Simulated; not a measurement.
# Relaxation around Ir on the Sn site in SnO₂

Ir on the Sn site in SnO₂, a crystal with space group Pnnm: neutral, in a supercell of 48 atoms whose total spin moment was set to 1 μB. The atoms were relaxed with PBEsol.

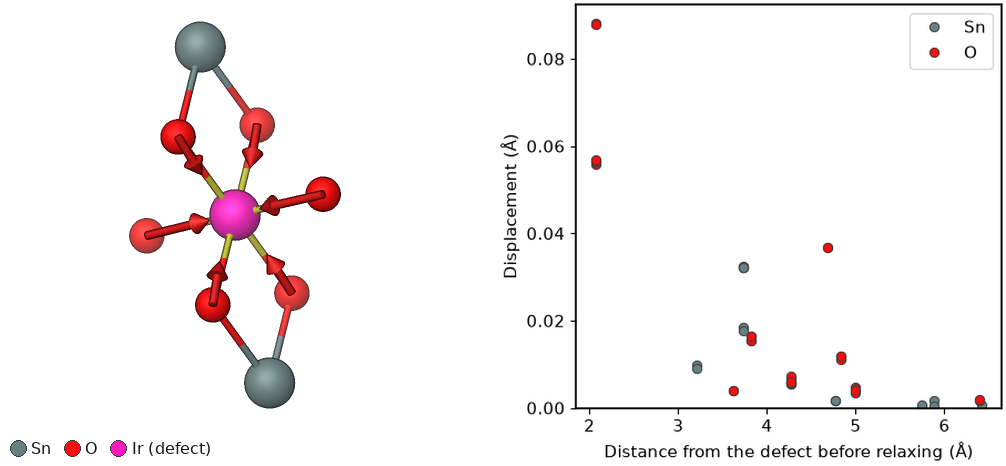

Left: the surroundings of the defect before relaxing, with arrows 17 times as long as the displacements. Right: how far each other atom moves.

The nearest neighbours of the Ir atom are six O. Their distance from it shrinks from 2.07 to 2.00 Å on average. The largest displacement of another atom is 0.09 Å; beyond 3.4 Å, half the shortest distance between a defect and its periodic image, no atom moves by more than 0.04 Å.

Cost of the run (relaxation of atoms, PBEsol, spin-polarised, Sn15IrO32, 48 atoms, k-mesh 1×1×1, cutoff 420 eV): 66 s of wall time on 4 threads of Arm Neoverse V2, shared host.
